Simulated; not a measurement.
# Where K_i (8-fold void) puts its levels in the gap of KBr (Fm-3m)

Wanted: the transition levels of a self-interstitial in KBr (Fm-3m), from a cell of 54 host atoms with 1 K put in.

Main program and level: unnamed code; place-levels on HSE06 runs: charge-transition levels and formation energies with image-charge correction and potential alignment at the atomic sites; PAW set soft_1.

In doubt: a hybrid run on one k-point (in some of the runs), which bears on gaps, levels and energies.

## 1. The structure

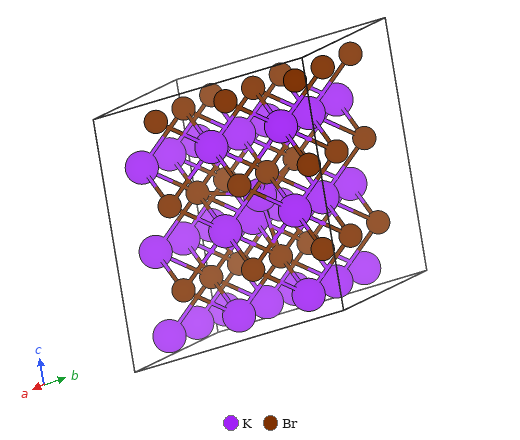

The cell as given, slightly off an axis (potassium purple, bromine brown). Bonds to atoms that aren't drawn are left out.

The cell holds 55 atoms: 28 K and 27 Br. Its edges and angles: a = 13.895 Å, b = 13.895 Å, c = 13.895 Å, α = 60.0°, β = 60.0°, γ = 60.0°. It derives from KBr (space group Fm-3m). Nearest the centre at fractional (0.083, 0.750, 0.750): K55 at 0.00 Å, Br54 at 2.84 Å, K17 at 2.84 Å, K13 at 2.84 Å, Br12 at 2.84 Å, K5 at 2.84 Å, Br16 at 2.84 Å, K35 at 2.84 Å.

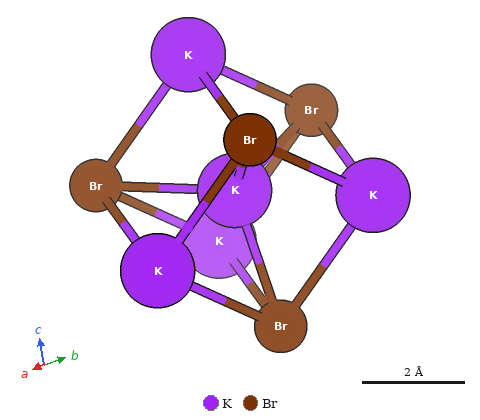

The atoms within 5 Å of the centre.

As a file:

```xyz
55
Lattice="0.0000 9.8249 9.8249 9.8249 0.0000 9.8249 9.8249 9.8249 0.0000" Properties=species:S:1:pos:R:3 pbc="T T T"
K     0.0000    0.0000    0.0000
Br    3.2750    3.2750    3.2750
K     3.2750    3.2750    0.0000
Br    6.5499    6.5499    3.2750
K     6.5499    6.5499    0.0000
Br    9.8249    9.8249    3.2750
K     3.2750    0.0000    3.2750
Br    6.5499    3.2750    6.5499
K     6.5499    3.2750    3.2750
Br    9.8249    6.5499    6.5499
K     9.8249    6.5499    3.2750
Br   13.0999    9.8249    6.5499
K     6.5499    0.0000    6.5499
Br    9.8249    3.2750    9.8249
K     9.8249    3.2750    6.5499
Br   13.0999    6.5499    9.8249
K    13.0999    6.5499    6.5499
Br   16.3748    9.8249    9.8249
K     0.0000    3.2750    3.2750
Br    3.2750    6.5499    6.5499
K     3.2750    6.5499    3.2750
Br    6.5499    9.8249    6.5499
K     6.5499    9.8249    3.2750
Br    9.8249   13.0999    6.5499
K     3.2750    3.2750    6.5499
Br    6.5499    6.5499    9.8249
K     6.5499    6.5499    6.5499
Br    9.8249    9.8249    9.8249
K     9.8249    9.8249    6.5499
Br   13.0999   13.0999    9.8249
K     6.5499    3.2750    9.8249
Br    9.8249    6.5499   13.0999
K     9.8249    6.5499    9.8249
Br   13.0999    9.8249   13.0999
K    13.0999    9.8249    9.8249
Br   16.3748   13.0999   13.0999
K     0.0000    6.5499    6.5499
Br    3.2750    9.8249    9.8249
K     3.2750    9.8249    6.5499
Br    6.5499   13.0999    9.8249
K     6.5499   13.0999    6.5499
Br    9.8249   16.3748    9.8249
K     3.2750    6.5499    9.8249
Br    6.5499    9.8249   13.0999
K     6.5499    9.8249    9.8249
Br    9.8249   13.0999   13.0999
K     9.8249   13.0999    9.8249
Br   13.0999   16.3748   13.0999
K     6.5499    6.5499   13.0999
Br    9.8249    9.8249   16.3748
K     9.8249    9.8249   13.0999
Br   13.0999   13.0999   16.3748
K    13.0999   13.0999   13.0999
Br   16.3748   16.3748   16.3748
K    14.7373    8.1874    8.1874
```

Known beforehand: the electronic dielectric constant, 2.62, and the static one, 5.31, from a response run on this crystal (DFPT, PBEsol) at that run's own cell.

The cell's shortest repeat is 13.9 Å.

## 2. Charge states

Levels follow from differences of total energies between charge states, each relaxed by itself.

Each atom starts 0.05 Å or so off its site in a random direction: a symmetric start keeps its symmetry, and would miss off-centre moves and Jahn–Teller distortions. Forces are taken at one point at (¼, ¼, ¼). The cell holds 1 electron more than the neutral one, with a uniform background that keeps it neutral on the whole.

One state's input; the others differ in charge, spin, start and seed, and in occupations where the table says so.

qm1.relax/input.yaml

```yaml
crystal:
  lattice:
    - [0.0, 3.27496591, 3.27496591]
    - [3.27496591, 0.0, 3.27496591]
    - [3.27496591, 3.27496591, 0.0]
  atoms:
    - { symbol: K, position: [0.0, 0.0, 0.0] }
    - { symbol: Br, position: [0.5, 0.5, 0.5] }
  supercell: [3, 3, 3]
  defects: [{ interstitial: { symbol: K, position: [0.083333, 0.75, 0.75] } }]
total_charge: -1
basis:
  ecutwfc: 420
  xc_grid: 2
hamiltonian:
  xc: pbesol
  pseudopotentials: { kind: paw, paw: { folder: soft_1 }, xc_functional: pbe }
kpoints:
  mp_grid: { grid: [1, 1, 1], shift: [0.25, 0.25, 0.25] }
scf:
  occupations: { method: fixed }
  max_iter: 60
output:
  forces: true
  charged_corrections:
    epsilon: 2.62
    static_epsilon: 5.31
    defect_position: [0.083333, 0.75, 0.75]
relax:
  f_tol: 0.02
  max_steps: 60
  random_displacement: { amplitude: 0.05, seed: 921 }
checkpoint:
  write: "../qm1.relax.run"
  compress: false
  write_wavefunctions: true
  write_every: 100000
```

Launch:

```console
$ dft run input.yaml --threads 4 --pin off --max-ram 14131MiB --backend cpu --events-out ev --progress --plain --runs-dir out
```

Exact exchange opens the gap and lessens the self-interaction that spreads bound carriers; this run is a single point that starts from the saved hybrid relaxation.

The run of this state that the levels use, under HSE06:

qm1.hybq/input.yaml

```yaml
crystal:
  checkpoint: "../qm1.hrelax.run"
  host: checkpoint
total_charge: -1
basis:
  ecutwfc: 420
  xc_grid: 2
hamiltonian:
  xc: hse06
  pseudopotentials: { kind: paw, paw: { folder: soft_1 } }
kpoints:
  mp_grid: { grid: [1, 1, 1], shift: [0.25, 0.25, 0.25] }
scf:
  occupations: { method: fixed }
  max_iter: 60
output:
  forces: true
  charged_corrections:
    epsilon: 2.62
    static_epsilon: 5.31
    defect_position: [0.083333, 0.75, 0.75]
  eigenvalues: true
  eigenstates: { localisation: true }
  populations: true
checkpoint:
  read: "../qm1.hrelax.run"
  write: "../qm1.hybq.run"
  compress: false
  write_wavefunctions: false
  write_every: 100000
```

Relaxations under PBEsol at one point at (¼, ¼, ¼); times on 4 threads of Arm Neoverse V2, shared host:

```csv
charge,moment (μB),occupations,outcome,steps,largest displacement against the far atoms (Å),time
−1,0,fixed,converged,5,0.46,93 s
0,1,fixed,converged,5,0.45,3.1 min
+1,0,fixed,converged,5,0.46,90 s
```

Relaxations under HSE06 at the zone centre alone; times on 4 threads of Arm Neoverse V2, shared host:

```csv
charge,moment (μB),occupations,outcome,steps,largest displacement against the far atoms (Å),time
−1,0,fixed,converged,1,0.46,2.6 min
0,1,fixed,converged,1,0.45,5.3 min
+1,0,fixed,converged,1,0.46,2.4 min
```

Single points under HSE06 at one point at (¼, ¼, ¼); times on 4 threads of Arm Neoverse V2, shared host:

```csv
charge,moment (μB),occupations,outcome,time
−1,0,fixed,converged,7.8 min
0,1,fixed,converged,15 min
+1,0,fixed,converged,6.7 min
```

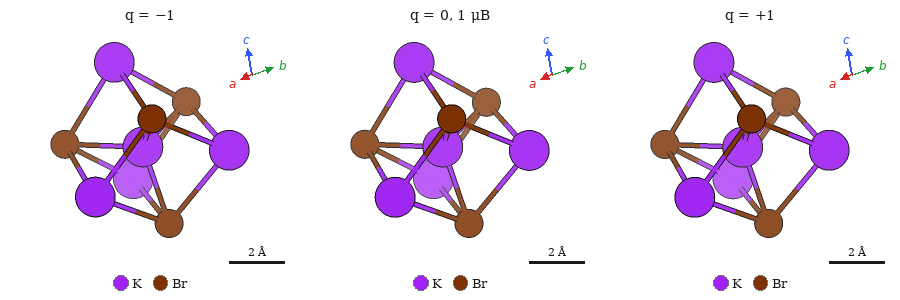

The structures near the centre after relaxation with PBEsol, by charge.

Distances (Å) from K55 to the nearest atoms after relaxation with PBEsol:

```csv
charge,moment (μB),1.,2.,3.,4.,5.,6.
−1,0,Br 2.97,Br 2.97,Br 2.97,Br 2.97,K 3.29,K 3.29
0,1,Br 2.96,Br 2.96,Br 2.96,Br 2.96,K 3.27,K 3.28
+1,0,Br 2.95,Br 2.95,Br 2.95,Br 2.95,K 3.28,K 3.28
```

## 3. Placing the levels, HSE06

A charged cell interacts with its images and the background, and its potential has another zero than the host's. place-levels removes the first by a point-charge model, screened by the static dielectric constant since the ions have relaxed around the charge, and the second by comparing potentials at atoms far from the defect.

The host is a run of the defect-free crystal in the same cutoffs, grids and k-points, so that basis and sampling errors cancel in part in the differences. The host is run in a cell of 2 atoms on a matching mesh. Its band edges are searched through the zone by a band path, so the gap is smaller than, or equal to, that on the mesh. Chemical potentials are energies per atom of K (bcc), run with the same functional and cutoff.

levels.hybq.yaml

```yaml
host:
  run: host.hybq.run
states: [qm1.hybq.run, q0_M1.hybq.run, qp1.hybq.run]
geometry_from:
  qm1.hybq.run: qm1.hrelax.run
  q0_M1.hybq.run: q0_M1.hrelax.run
  qp1.hybq.run: qp1.hrelax.run
chemical_potentials:
  K:
    energy: -1538.632872
    dataset: <sha256 of the dataset>
```

Launch:

```console
$ dft place-levels levels.hybq.yaml -- --threads 4 --pin off --max-ram 14131MiB
```

Numbers of over 12 decimals in the logs are rounded to 6 here.

Output:

```text
[... repeated set-up lines and file paths are left out, and long positions are rounded to six places ...]
(+1/0) 5.396 eV above the valence edge, 0.271 eV under the conduction edge
(0/-1) 5.697 eV above the valence edge (+5.825 eV without the band-filling correction), in the conduction band
formation energy of charge +1: -2.888 eV with the Fermi level at the valence edge
formation energy of charge 0: +2.508 eV with the Fermi level at the valence edge
formation energy of charge -1: +8.205 eV with the Fermi level at the valence edge
  edges by hse06, gap 5.667 eV; the host is sampled to repeats of 13.89 Å
  the defect's cells are sampled to repeats of 13.89 Å, like sampling
  charge +1: -118381.7627 eV with its correction of +0.484 eV, at epsilon 5.31, aligned at sites: +0.1679 eV, mean over 22 atomic sites at or beyond 6.95 Å from the defect at [0.0833, 0.7500, 0.7500], with +0.000000 for the charge's moments and without [...]
  charge 0: +0.000 eV for its dipole among its images, +0.000 omitted
  charge -1: -118369.7876 eV with its correction of -0.013 eV, at epsilon 5.31, aligned at sites: +0.3295 eV, mean over 22 atomic sites at or beyond 6.95 Å from the defect at [0.0833, 0.7500, 0.7500], with +0.000000 for the charge's moments and without [...]
  of the host: (host) hybrid's levels can ripple along a path where its exchange mesh is coarse, and an extremum then takes the crest, of which none of its warnings tells: converge the edges in the exchange mesh (kpoints.mp_grid)
  of states[2] (qp1.hybq.run): how wide its charge is, is not read beside other atoms or cores, and a band state would take no correction. [...]
  of states[1] (q0_M1.hybq.run): its alignment with the host at atomic sites is doubtful: the mean over the far sites moves by -0.0525 eV from their farther parts to their nearer, more than 0.05 eV. [...]
  of states[0] (qm1.hybq.run): how wide its charge is, is not read beside other atoms or cores, and a band state would take no correction. [...]
```

It took 0.16 s on 4 threads of Arm Neoverse V2, shared host.

Levels between the charges placed, in eV above the valence top:

```csv
,gap (eV),(+1/0),(0/−1)
HSE06,5.67,5.40,5.70
```

Corrections by state:

```csv
charge,moment (μB),image terms and alignment (eV),band filling (eV),ε used,"over the lowest of its charge, as the program ranks them, band filling apart (eV)"
+1,0.0,0.484,-,5.31,0.000
0,1.0,0.000,-,-,0.000
−1,0.0,-0.013,-0.128,5.31,0.000
```

From the program's caveats on the states, each cut to its opening words:

- charge +1, −1: how wide its charge is, is not read beside other atoms or cores, and a band state would take no correction
- charge +1: its displacements don't fall off away from the defect: farther atoms stand 0.038 Å off the host's places
- charge 0 (1 μB): its alignment with the host at atomic sites is doubtful: the mean over the far sites moves by -0.0525 eV from their farther parts to their nearer, more than [...]
- charge 0 (1 μB): its displacements don't fall off away from the defect: farther atoms stand 0.037 Å off the host's places
- charge 0 (1 μB), −1: flagged: gap may close across zone
- charge 0 (1 μB): flagged: stability check not made
- charge −1: a band-filling correction moves a carrier to the host's band edge, which changes its energy by -0.128 eV
- charge −1: its alignment with the host at atomic sites is doubtful: the mean over the far sites moves by -0.0818 eV from their farther parts to their nearer, more than [...]
- charge −1: its displacements don't fall off away from the defect: farther atoms stand 0.043 Å off the host's places

Chemical potentials of the elements' reference phases, run alike. Formation energy by charge state (elemental references; gap 5.67 eV):

```csv
charge,at valence top (eV),at conduction bottom (eV),correction included (eV)
+1,-2.89,2.78,0.48
0,2.51,2.51,0.00
−1,8.20,2.54,-0.14
```

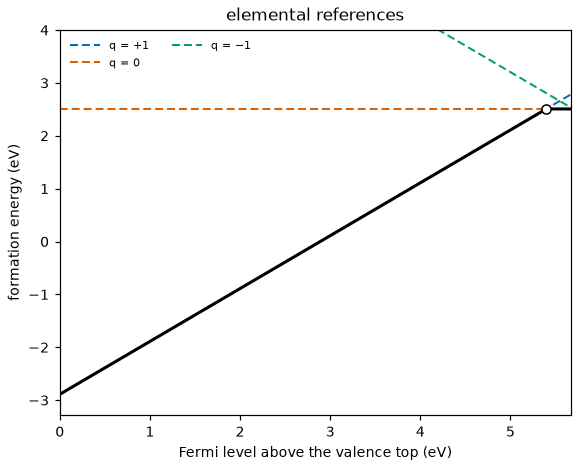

Formation energy against Fermi level; the thick line follows the lowest charge state and circles mark the transition levels.

Transition levels lie at 5.40 eV (+1/0) above the valence top. The formation energy turns negative for some Fermi levels (elemental references), which would push the Fermi level away from there.

## 4. Results

| Property | Result |
| --- | --- |
| gap of the host | 5.67 eV (HSE06) |
| level (plus 1/0) | 5.40 eV above the valence top |
| level (0/minus 1) | 5.70 eV above the valence top, past the conduction bottom (5.83 eV above the valence top without the band-filling term) |
| lowest of the charges placed, just above the valence top (0.02 eV) | +1 |
| lowest of the charges placed, just below the conduction bottom (0.02 eV) | 0 |
| lowest formation energy at mid-gap of the charges run, elemental references | -0.05 eV |

In words: Of the charges placed (−1, 0 and +1), the lowest changes at 5.40 eV (+1/0) above the valence top, in a gap of 5.67 eV. (+1/0) lies nearer to a band edge than the share of the finite-size correction in it (0.48 eV), and that correction holds for a localised charge alone. Charges above +1 were not placed, so these runs say nothing of levels that involve them. States placed: +1 at 0 μB; 0 at 1 μB; −1 at 0 μB. Other spin states or structures, where not listed, weren't placed. The program finds carriers beyond a band edge of the host and adds a band-filling term at charge −1 (-0.13 eV); steps to such a charge show no bound level, and a defect level inside a band would be read the same way. The program doubts the alignment of potentials for at least one state, a sign that the cell is small. Keep in mind: one k-point off the zone centre stands for the whole zone.

[Logs are printed without paths, hosts, clocks, repeated set-up lines and the standing remarks that a program may print on its own settings, such as how far it seeks lower states.]

[Hosts, paths, dates, database ids (printed as entryN), source tags and the programs' standing remarks are cut or masked in the printed files.]

[Where a table of states has a column of steps, it counts the stored structures, which are thinned; the runs took as many ionic steps or more.]

[A defect's name tells the site on which it was built; relaxed atoms can leave that site.]

[For some hosts the program warned that the k-mesh of the response run may be too coarse for force constants and the static dielectric constant; such warnings are not shown here.]
